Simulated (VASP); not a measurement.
# Rhodium: free energy less that at the narrowest width against fermi-Dirac width σ, fitted and tested on a withheld row

The database entry behind the starting cell differs from later determinations by our own check (an axis about 0.2 % short against later determinations), so it need not match the best structure at ambient conditions.

System: Rhodium, 1 Rh in the cell, space group Fm-3m. From the study “How smearing and k-mesh change a VASP run on Rhodium”.

Method: convergence of LDA results with the smearing; plane waves and PAW (VASP 6.6.1). Forces vanish by symmetry in this cell, so the series can't test them.

One cell and one 10×10×10 mesh.

The table, with one value held back:

| Fermi-Dirac width σ (eV) | free energy less that at the narrowest width (meV/atom) |
| --- | --- |
| 0.01 | 0.0 |
| 0.05 | -6.0 |
| 0.1 | -23.6 |
| 0.2 | ? |
| 0.5 | -522.8 |

**Question.** What free energy less that at the narrowest width should the row at fermi-Dirac width σ = 0.2 eV hold? Fit a suitable law to the other rows.

**Law.** In a metal whose density of states N is smooth at the Fermi level, smearing lowers the free energy by π² N σ²/6; the slope and curvature of N add a term in σ⁴, so the fit is a parabola in s = σ². In symbols, F = c0 + c1 s + c2 s², with free energy less that at the narrowest width in meV/atom.

**Fit.** Least squares on 4 rows gives c0 = 0.12018, c1 = -2387.82 and c2 = 1184.54.

| Fermi-Dirac width σ (eV) | s | computed | fit | computed − fit |
| --- | --- | --- | --- | --- |
| 0.01 | 1.000e-4 | 0.0 | -0.12 | 0.12 |
| 0.05 | 0.0025 | -6.0 | -5.84 | -0.16 |
| 0.1 | 0.01 | -23.6 | -23.64 | 0.04 |
| 0.5 | 0.25 | -522.8 | -522.80 | 0.00 |

The linear term gives N = 1.5 states per eV and atom, an average over the width; on a finite mesh the narrowest widths see single levels, not a smooth N.

**Prediction.** At fermi-Dirac width σ = 0.2 eV, s = 0.04, so the law predicts -93.50 meV/atom. The computed value is -89.0 meV/atom, 4.50 above the prediction. The row lies between fitted rows, so this is an interpolation.

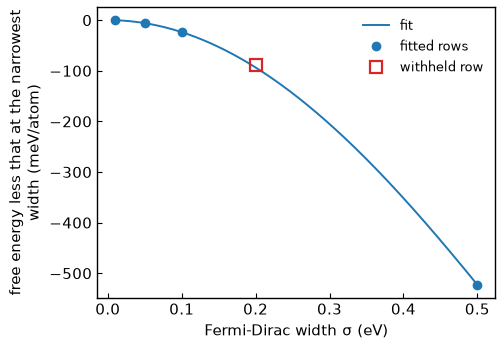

The rows, the fitted law and the withheld row.

Wall times in the study that this comes from, which may hold more runs than are used here (VASP, SCF, LDA, Rh, 1 atom, k-mesh 10×10×10, cutoff 400 eV): 11 runs, 3 to 3.4 s each, on 2 MPI ranks of Intel Xeon Platinum 8488C (Sapphire Rapids), shared host.

[Hosts, paths, dates, database ids (printed as entryN), source tags and the programs' standing remarks are cut or masked in the printed files.]

[A measured line is paired with the nearest computed mode of its activity, which favours agreement.]

[In band tables of VASP the shares of atoms and orbitals are scaled to a sum of 1 inside the atoms' spheres.]
